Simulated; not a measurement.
# BN (F-43m): free strain along [001] against strain, fitted and tested on a withheld row

System: BN (F-43m), 1 B and 1 N in the cell. From the study “BN (F-43m): modes against uniaxial strain along [110]”.

Method: DFT PBE, scalar-relativistic, plane waves, PAW; PAW set soft_1. Settings shared by all rows: cutoff 420 eV, 12×12×12 k-mesh. Only the zone centre was solved, so an instability at another wavevector cannot show here.

Stress is positive in compression; energies are extrapolated to zero smearing, and E0 is that at rest; the edges not held and the atoms are relaxed in each cell.

Computed values, one withheld:

| strain (%) | free strain along [001] (%) |
| --- | --- |
| -4 | 0.878 |
| -3 | ? |
| -2 | 0.435 |
| -1 | 0.216 |
| 0 | 0.000 |
| 1 | -0.215 |
| 2 | -0.428 |
| 3 | -0.638 |
| 4 | -0.845 |

**Question.** What free strain along [001] should the row at strain = -3 % hold? Fit a suitable law to the other rows.

**Law.** A free edge answers a strain in proportion at first, so a cubic holds the ratio and its change. In symbols, y = c0 + c1 x + c2 x² + c3 x³, both in %, with free strain along [001] in %.

**Fit.** Least squares on 8 rows gives c0 = -5.1037e-4, c1 = -0.21582, c2 = 0.0010553 and c3 = 2.6980e-5.

| strain (%) | computed | fit | computed − fit |
| --- | --- | --- | --- |
| -4 | 0.878 | 0.8779 | 0.0001 |
| -2 | 0.435 | 0.4351 | -0.0001 |
| -1 | 0.216 | 0.2163 | -0.0003 |
| 0 | 0.000 | -0.0005 | 0.0005 |
| 1 | -0.215 | -0.2152 | 0.0002 |
| 2 | -0.428 | -0.4277 | -0.0003 |
| 3 | -0.638 | -0.6377 | -0.0003 |
| 4 | -0.845 | -0.8452 | 0.0002 |

At zero strain the ratio is −c1 = 0.216, the Poisson ratio for this pair of directions.

**Prediction.** At strain = -3 % the law predicts 0.6557 %. The computed value is 0.656 %, within one unit of its last digit of the prediction. The row lies between fitted rows, so this is an interpolation. The miss is of the size of the rounding of the printed values.

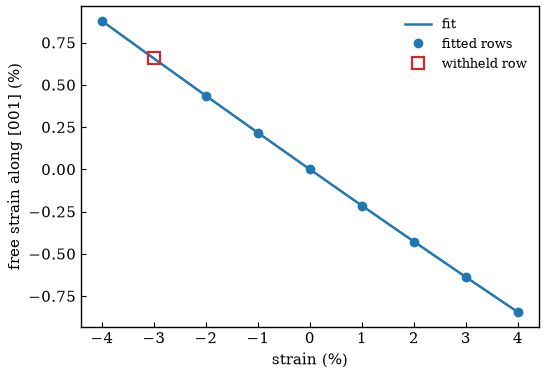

The rows, the fitted law and the withheld row.

Measured cost of this study's runs, whether or not they are used above (PBE, BN, 2 atoms, k-mesh 12×12×12, cutoff 420 eV), all on 4 threads of Intel Xeon at 2.50GHz (Skylake/Cascade Lake), shared host:

| run | runs | wall time |
| --- | --- | --- |
| cell relaxation | 10 | 2.3 to 26 s each |
| DFPT phonons | 9 | 9.5 to 17 s each |

[Hosts, paths, dates, database ids (printed as entryN), source tags and the programs' standing remarks are cut or masked in the printed files.]
